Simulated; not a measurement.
# CH₃AuF₃OP: one molecule under many settings

Aim: run CH₃AuF₃OP under a spread of inputs, and see what each costs and gives.

The runs use an electronic-structure code, Gaussian basis; the settings change from run to run.

**1. The molecule**

An earlier PBE0-D4 in a triple-zeta def2 set relaxation fixed the geometry. Au takes a core potential in def2 sets; no spin-orbit term is included.

SMILES `C[O][Au-][P+](F)(F)F`, 10 atoms, charge 0, spin multiplicity 1.

Atoms are counted from 1 here; the program's logs count them from 0.

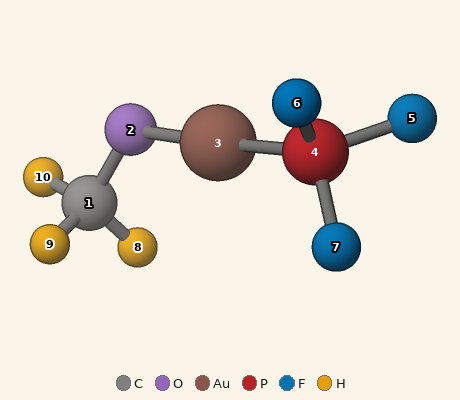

The structure; carbon grey, oxygen purple, gold brown, phosphorus red, fluorine blue, hydrogen amber; atoms are numbered from 1 in the order of the file.

Coordinates:

```
C     0.5947   -2.4457    0.1119
O    -0.2862   -1.5643    0.7493
Au   -0.3939    0.3236    0.3053
P    -0.5707    2.4223   -0.1299
F    -1.8996    2.9571   -0.7122
F    -0.3746    3.4437    1.0143
F     0.4151    3.0057   -1.1668
H     0.4083   -2.5307   -0.9677
H     1.6496   -2.1696    0.2474
H     0.4573   -3.4421    0.5483
```

**2. PBE-QIDH/def2-mTZVPP**

Set apart from the defaults: atoms shaken by 0.15 Å, the search for lower states set to light.

File in.yaml:

```yaml
crystal:
  periodic: [false, false, false]
  atoms:
    - {symbol: C, position_ang: [0.692917, -2.468569, 0.162201]}
    - {symbol: O, position_ang: [-0.527544, -1.557020, 0.376899]}
    - {symbol: Au, position_ang: [-0.403318, 0.312989, 0.184951]}
    - {symbol: P, position_ang: [-0.759887, 2.346373, 0.202782]}
    - {symbol: F, position_ang: [-1.718732, 2.891965, -0.482081]}
    - {symbol: F, position_ang: [-0.350004, 3.432582, 0.814675]}
    - {symbol: F, position_ang: [0.399205, 3.096534, -1.250443]}
    - {symbol: H, position_ang: [0.296978, -2.726140, -1.059378]}
    - {symbol: H, position_ang: [1.614291, -1.947019, 0.298189]}
    - {symbol: H, position_ang: [0.302016, -3.474601, 0.622350]}
basis:
  gaussian: {orbitals: def2-mTZVPP}
hamiltonian: {xc: {name: PBE-QIDH}}
scf: {lower_state_search: light}
output: {forces: true}
```

Started as:

```
$ dft run in.yaml --threads 4 --pin off --events-out ev --progress --plain --max-ram 11315MiB
```

What it wrote, shortened:

```text
Functional definition: PBE-QIDH
  name "PBE-QIDH"
  cite "Brémond, Sancho-García, Pérez-Jiménez & Adamo, J. Chem. Phys. 141, 031101 (2014) doi:10.1063/1.4890314"
  cite "Perdew, Burke & Ernzerhof, Phys. Rev. Lett. 77, 3865 (1996) doi:10.1103/PhysRevLett.77.3865"
[...]
1846 factors; integrals over basis functions are off by at most 1.1e-3 eV
[...]
mean field -24223.67097911 eV, -890.2034890884 hartree, gradient 3.9e-6 eV, S^2 0.000000; 0 other end points of the search recorded, 0 dependent functions left out
10 core orbitals not correlated: weight in the atoms' cores, before any rotation towards them, 1.000 or more for the frozen orbitals, at most 0.000 for the correlated occupied ones
reference -24223.67099328 eV, -890.2034896090 hartree; 29, 29 occupied and 154, 154 virtual orbitals, 1846 factors
second order -41.86815258 eV of doubles, -0.00000000 eV of singles
[...]
Total energy: -24237.62704414 eV, -890.7163650184 hartree
Atom 0 at     0.692917    -2.468569     0.162201 Å, force    -7.248329    -1.687584    -4.247129 eV/Å
Atom 1 at    -0.527544    -1.557020     0.376899 Å, force     2.385065    -2.628952     0.379982 eV/Å
Atom 2 at    -0.403318     0.312989     0.184951 Å, force    -0.648686    -0.398971     1.674468 eV/Å
Atom 3 at    -0.759887     2.346373     0.202782 Å, force    13.387611   -18.261573    -4.369495 eV/Å
Atom 4 at    -1.718732     2.891965    -0.482081 Å, force   -18.828904     7.435548   -11.422099 eV/Å
Atom 5 at    -0.350004     3.432582     0.814675 Å, force     6.767165    15.240785    12.676286 eV/Å
Atom 6 at     0.399205     3.096534    -1.250443 Å, force    -1.092606    -2.002194     1.794754 eV/Å
Atom 7 at     0.296978    -2.726140    -1.059378 Å, force     2.713159     0.595109     3.326174 eV/Å
Atom 8 at     1.614291    -1.947019     0.298189 Å, force     0.584354    -0.511037     0.266850 eV/Å
Atom 9 at     0.302016    -3.474601     0.622350 Å, force     1.981171     2.218870    -0.079791 eV/Å
Dipole moment:    -0.325131     0.075125     0.621442 e Å
```

Wall time 17 s (4 threads of Arm Neoverse V2, shared host); peak memory 0.74 GiB.

Largest force 23.244 eV/Å, dipole 3.39 D.

**3. wB97X-V/ANO-RCC-VTZP**

Set apart from the defaults: unrestricted orbitals.

File in.yaml:

```yaml
crystal:
  periodic: [false, false, false]
  atoms:
    - {symbol: C, position_ang: [0.594681, -2.445726, 0.111863]}
    - {symbol: O, position_ang: [-0.286180, -1.564331, 0.749314]}
    - {symbol: Au, position_ang: [-0.393904, 0.323561, 0.305287]}
    - {symbol: P, position_ang: [-0.570663, 2.422350, -0.129884]}
    - {symbol: F, position_ang: [-1.899595, 2.957083, -0.712162]}
    - {symbol: F, position_ang: [-0.374558, 3.443692, 1.014326]}
    - {symbol: F, position_ang: [0.415057, 3.005743, -1.166753]}
    - {symbol: H, position_ang: [0.408293, -2.530653, -0.967713]}
    - {symbol: H, position_ang: [1.649569, -2.169603, 0.247423]}
    - {symbol: H, position_ang: [0.457289, -3.442127, 0.548291]}
basis:
  gaussian: {orbitals: ANO-RCC-VTZP}
magnetization: {spin_polarized: true, initial_magnetization: 0}
hamiltonian: {xc: {name: wB97X-V}}
output: {forces: true}
```

Same command.

What it wrote, shortened:

```text
Functional definition: wB97X-V
  name "wB97X-V"
  cite "Mardirossian & Head-Gordon, Phys. Chem. Chem. Phys. 16, 9904 (2014) doi:10.1039/C3CP54374A"
  cite "Becke, J. Chem. Phys. 107, 8554 (1997) doi:10.1063/1.475007"
  cite "Vydrov & Van Voorhis, J. Chem. Phys. 133, 244103 (2010) doi:10.1063/1.3521275"
[...]
      + integral(e_c_pw_opposite_spin*poly(b97_u_opposite, cos0, cos1)) + vv10(b, c)
2694 factors; their error is unknown
454 factors; integrals over basis functions are off by at most 8.4e-6 eV
[...]
mean field -538107.03086987 eV, -19775.0686424218 hartree, gradient 3.7e-5 eV, S^2 0.000000; 0 other end points of the search recorded, 0 dependent functions left out
[...]
reference -538107.03086566 eV, -19775.0686422674 hartree; 69, 69 occupied and 241, 241 virtual orbitals, 2694 factors
Total energy: -538107.03086566 eV, -19775.0686422674 hartree
Relativity: scalar
Atom 0 at     0.594681    -2.445726     0.111863 Å, force     0.214568    -0.288309    -0.134156 eV/Å
Atom 1 at    -0.286180    -1.564331     0.749314 Å, force    -0.182457     0.300311     0.098045 eV/Å
Atom 2 at    -0.393904     0.323561     0.305287 Å, force    -0.029084    -0.034549     0.037561 eV/Å
Atom 3 at    -0.570663     2.422350    -0.129884 Å, force     0.033766    -0.408644     0.083310 eV/Å
Atom 4 at    -1.899595     2.957083    -0.712162 Å, force    -0.239137     0.086812    -0.100900 eV/Å
Atom 5 at    -0.374558     3.443692     1.014326 Å, force     0.035436     0.173772     0.207769 eV/Å
Atom 6 at     0.415057     3.005743    -1.166753 Å, force     0.188184     0.127160    -0.201109 eV/Å
Atom 7 at     0.408293    -2.530653    -0.967713 Å, force    -0.018687     0.019418     0.003753 eV/Å
Atom 8 at     1.649569    -2.169603     0.247423 Å, force    -0.009474     0.022289     0.013308 eV/Å
Atom 9 at     0.457289    -3.442127     0.548291 Å, force     0.006887     0.001740    -0.007580 eV/Å
Dipole moment:     0.074355     0.560929    -0.239950 e Å
```

Run time: 99 s. Hardware: 4 threads of Arm Neoverse V2, shared host; peak memory 2.8 GiB.

Largest force 0.418 eV/Å, dipole 2.95 D, ⟨S²⟩ 0.000.

**4. RPBE/def2-SVPD**

Options: charge +1, multiplicity 2, the search for lower states set to light.

in.yaml, as its differences from that of step 3:

```diff
@@ -14,5 +14,7 @@
 basis:
-  gaussian: {orbitals: ANO-RCC-VTZP}
-magnetization: {spin_polarized: true, initial_magnetization: 0}
-hamiltonian: {xc: {name: wB97X-V}}
+  gaussian: {orbitals: def2-SVPD}
+total_charge: 1
+magnetization: {spin_polarized: true, initial_magnetization: 1}
+hamiltonian: {xc: {name: RPBE}}
+scf: {lower_state_search: light}
 output: {forces: true}
```

Launched as before.

What it wrote, shortened:

```text
Functional definition: RPBE
  name "RPBE"
  cite "Hammer, Hansen & Nørskov, Phys. Rev. B 59, 7413 (1999) doi:10.1103/PhysRevB.59.7413"
  cite "Perdew, Burke & Ernzerhof, Phys. Rev. Lett. 77, 3865 (1996) doi:10.1103/PhysRevLett.77.3865"
[...]
1661 factors; their error is unknown
[...]
mean field -24249.40373568 eV, -891.1491504499 hartree, gradient 9.0e-6 eV, S^2 0.752822; 6 other end points of the search recorded, 0 dependent functions left out
[...]
reference -24249.40379344 eV, -891.1491525728 hartree; 39, 38 occupied and 156, 157 virtual orbitals, 1661 factors
Total energy: -24249.40379344 eV, -891.1491525728 hartree
Atom 0 at     0.594681    -2.445726     0.111863 Å, force    -0.722919    -1.067877     1.066210 eV/Å
Atom 1 at    -0.286180    -1.564331     0.749314 Å, force     0.519923    -1.717646    -0.026066 eV/Å
Atom 2 at    -0.393904     0.323561     0.305287 Å, force    -0.148564     0.153693     0.092280 eV/Å
Atom 3 at    -0.570663     2.422350    -0.129884 Å, force    -0.113967     0.801558    -0.126184 eV/Å
Atom 4 at    -1.899595     2.957083    -0.712162 Å, force    -1.839488     0.094750    -0.707427 eV/Å
Atom 5 at    -0.374558     3.443692     1.014326 Å, force     0.355168     0.800409     1.765465 eV/Å
Atom 6 at     0.415057     3.005743    -1.166753 Å, force     1.480347     0.301002    -1.386162 eV/Å
Atom 7 at     0.408293    -2.530653    -0.967713 Å, force    -0.062133     0.400925    -0.760274 eV/Å
Atom 8 at     1.649569    -2.169603     0.247423 Å, force     0.610800     0.599039    -0.102716 eV/Å
Atom 9 at     0.457289    -3.442127     0.548291 Å, force    -0.079167    -0.365854     0.184874 eV/Å
Dipole moment:     0.418556    -0.952089    -0.147447 e Å
```

Run time: 13 s. Hardware: 4 threads of Arm Neoverse V2, shared host.

Largest force 2.050 eV/Å, ⟨S²⟩ 0.753.

**5. r2SCAN/def2-mTZVP**

This run has the search for lower states set to off.

in.yaml, as its differences from that of step 4:

```diff
@@ -14,7 +14,5 @@
 basis:
-  gaussian: {orbitals: def2-SVPD}
-total_charge: 1
-magnetization: {spin_polarized: true, initial_magnetization: 1}
-hamiltonian: {xc: {name: RPBE}}
-scf: {lower_state_search: light}
+  gaussian: {orbitals: def2-mTZVP}
+hamiltonian: {xc: {name: r2SCAN}}
+scf: {lower_state_search: off}
 output: {forces: true}
```

Launched as before.

What it wrote, shortened:

```text
Functional definition: r2SCAN
  name "r2SCAN"
  cite "Furness, Kaplan, Ning, Perdew & Sun, J. Phys. Chem. Lett. 11, 8208 (2020) doi:10.1021/acs.jpclett.0c02405"
  cite "Furness, Kaplan, Ning, Perdew & Sun, J. Phys. Chem. Lett. 11, 9248 (2020) doi:10.1021/acs.jpclett.0c03077"
  parent r2scan
[...]
1444 factors; their error is unknown
[...]
mean field -24269.56244464 eV, -891.8899693401 hartree, gradient 6.6e-6 eV, S^2 0.000000; 0 other end points of the search recorded, 0 dependent functions left out
[...]
reference -24269.56246029 eV, -891.8899699155 hartree; 39, 39 occupied and 128, 128 virtual orbitals, 1444 factors
Total energy: -24269.56246029 eV, -891.8899699155 hartree
Atom 0 at     0.594681    -2.445726     0.111863 Å, force     0.285148    -0.208143    -0.229673 eV/Å
Atom 1 at    -0.286180    -1.564331     0.749314 Å, force    -0.309850     0.029997     0.306701 eV/Å
Atom 2 at    -0.393904     0.323561     0.305287 Å, force     0.063011    -0.188122    -0.009083 eV/Å
Atom 3 at    -0.570663     2.422350    -0.129884 Å, force     0.061508    -0.919410     0.215405 eV/Å
Atom 4 at    -1.899595     2.957083    -0.712162 Å, force    -0.801760     0.351012    -0.355024 eV/Å
Atom 5 at    -0.374558     3.443692     1.014326 Å, force     0.111163     0.642630     0.682935 eV/Å
Atom 6 at     0.415057     3.005743    -1.166753 Å, force     0.574854     0.331864    -0.607325 eV/Å
Atom 7 at     0.408293    -2.530653    -0.967713 Å, force    -0.006897    -0.010392    -0.035025 eV/Å
Atom 8 at     1.649569    -2.169603     0.247423 Å, force     0.036316     0.002208     0.007980 eV/Å
Atom 9 at     0.457289    -3.442127     0.548291 Å, force    -0.013491    -0.031643     0.023108 eV/Å
Dipole moment:     0.079348     0.472546    -0.219360 e Å
Checks for a lower state left out: stability, starts, cluster_reference, orbital_swaps, neighbouring_geometries, increment
```

Run time: 3.4 s. Hardware: 4 threads of Arm Neoverse V2, shared host.

Largest force 0.946 eV/Å, dipole 2.53 D.

**6. r2SCAN50/def2-TZVPD**

Options: atoms shaken by 0.08 Å, D4 dispersion, the search for lower states set to full.

File in.yaml:

```yaml
crystal:
  periodic: [false, false, false]
  atoms:
    - {symbol: C, position_ang: [0.634723, -2.487068, -0.017503]}
    - {symbol: O, position_ang: [-0.340283, -1.555382, 0.669661]}
    - {symbol: Au, position_ang: [-0.362065, 0.376827, 0.293607]}
    - {symbol: P, position_ang: [-0.621480, 2.461013, -0.197438]}
    - {symbol: F, position_ang: [-1.984792, 2.841446, -0.826899]}
    - {symbol: F, position_ang: [-0.402893, 3.458650, 0.984607]}
    - {symbol: F, position_ang: [0.525500, 2.863261, -1.151990]}
    - {symbol: H, position_ang: [0.410252, -2.626321, -1.002649]}
    - {symbol: H, position_ang: [1.585818, -2.051006, 0.271982]}
    - {symbol: H, position_ang: [0.477657, -3.414632, 0.501722]}
basis:
  gaussian: {orbitals: def2-TZVPD}
hamiltonian: {xc: {name: r2SCAN50}, dispersion: d4}
scf: {lower_state_search: full}
output: {forces: true}
```

Same command.

What it wrote, shortened:

```text
Functional definition: r2SCAN50
  name "r2SCAN50"
  cite "Bursch, Neugebauer, Ehlert & Grimme, J. Chem. Phys. 156, 134105 (2022) doi:10.1063/5.0086040"
  cite "Furness, Kaplan, Ning, Perdew & Sun, J. Phys. Chem. Lett. 11, 8208 (2020) doi:10.1021/acs.jpclett.0c02405"
  cite "Furness, Kaplan, Ning, Perdew & Sun, J. Phys. Chem. Lett. 11, 9248 (2020) doi:10.1021/acs.jpclett.0c03077"
  parent r2scan
[...]
2051 factors; their error is unknown
[...]
mean field -24263.56907116 eV, -891.6697169274 hartree, gradient 8.2e-5 eV, S^2 0.000000; 2 other end points of the search recorded, 0 dependent functions left out
[...]
reference -24263.56908498 eV, -891.6697174351 hartree; 39, 39 occupied and 271, 271 virtual orbitals, 2051 factors
Total energy: -24263.64716649 eV, -891.6725868778 hartree
Atom 0 at     0.634723    -2.487068    -0.017503 Å, force    -1.543057     2.602992     4.966650 eV/Å
Atom 1 at    -0.340283    -1.555382     0.669661 Å, force     1.430730    -0.934526    -1.557737 eV/Å
Atom 2 at    -0.362065     0.376827     0.293607 Å, force    -0.760110    -0.751482    -0.085561 eV/Å
Atom 3 at    -0.621480     2.461013    -0.197438 Å, force     1.020035    -1.337339     1.307734 eV/Å
Atom 4 at    -1.984792     2.841446    -0.826899 Å, force     1.833137     0.710951     0.420182 eV/Å
Atom 5 at    -0.402893     3.458650     0.984607 Å, force    -0.719666    -0.313698    -1.918575 eV/Å
Atom 6 at     0.525500     2.863261    -1.151990 Å, force    -1.588560     0.911687     0.272758 eV/Å
Atom 7 at     0.410252    -2.626321    -1.002649 Å, force    -0.193281     0.109251    -2.613148 eV/Å
Atom 8 at     1.585818    -2.051006     0.271982 Å, force     0.291683    -0.632932    -0.882906 eV/Å
Atom 9 at     0.477657    -3.414632     0.501722 Å, force     0.229088    -0.364904     0.090603 eV/Å
Dipole moment:     0.066569     0.750574    -0.348655 e Å
```

Wall time 31 s (4 threads of Arm Neoverse V2, shared host); peak memory 1.4 GiB.

Largest force 5.816 eV/Å, dipole 3.99 D.

(Continued in part 2 of 2.)
